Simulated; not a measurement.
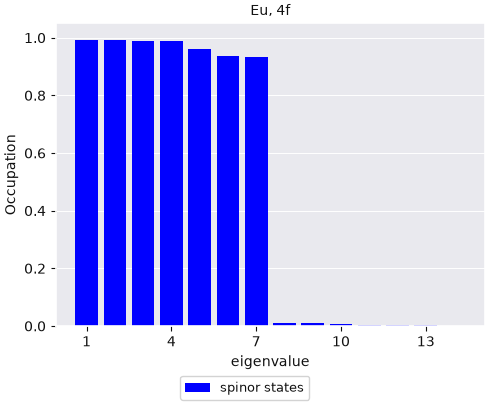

Eigenvalues of the local occupation matrix of the f shell (Löwdin-orthogonalised atomic projectors).

This input was run:

```
crystal:
  lattice:
    - [4.0862528972, 0.0, 0.0]
    - [-2.0431264486, 3.5387988152, 0.0]
    - [0.0, 0.0, 6.8633702577]
  atoms:
    - { symbol: Eu, position: [0.0, 0.0, 0.0], spin: 7.0, spin_axis: [1.0, 1.0, 1.0] }
    - { symbol: P, position: [0.6666666667, 0.3333333333, 0.7333199867] }
    - { symbol: P, position: [0.3333333333, 0.6666666667, 0.2666800133] }
    - { symbol: Zn, position: [0.6666666667, 0.3333333333, 0.3646895398] }
    - { symbol: Zn, position: [0.3333333333, 0.6666666667, 0.6353104602] }
basis:
  ecutwfc: 420
  ecutrho_ratio: 4
kpoints:
  mp_grid: { grid: [8, 8, 4] }
hamiltonian:
  xc: pbe
scf:
  occupations: { method: gaussian, width: 0.05 }
output:
  forces: true
  stress: true
  eigenvalues: true
  populations: true
  hubbard: { sites: [{ species: Eu, l: f }] }
  dos: { projected: true, de: 0.02 }
magnetization:
  noncollinear: true
  spin_orbit: true
```

Command:
```bash
dft run input.yaml --threads 4 --pin off --max-ram 7168MiB --backend cpu --events-out ev --progress --plain --runs-dir out
```

How many states of the shell are filled, counting eigenvalues over 0.6?

Answer. Counting eigenvalues over 0.6 as filled, Eu has 7 filled f states (f⁷); the eigenvalues sum to 6.8.

The run is magnetic, with a net spin moment of 7.0 μB a cell, so time reversal doesn't pair the spinor levels. Open shells can settle in several states, and this one need not be the lowest.

Run time: the PBE single point with spin-orbit coupling behind this (5 atoms in its input) needed 5.9 min (wall time) on 4 threads of AMD EPYC 7R43 (Zen 3), with a peak memory of 1.9 GiB. The host was shared, so the time is rough. The program was a development build.
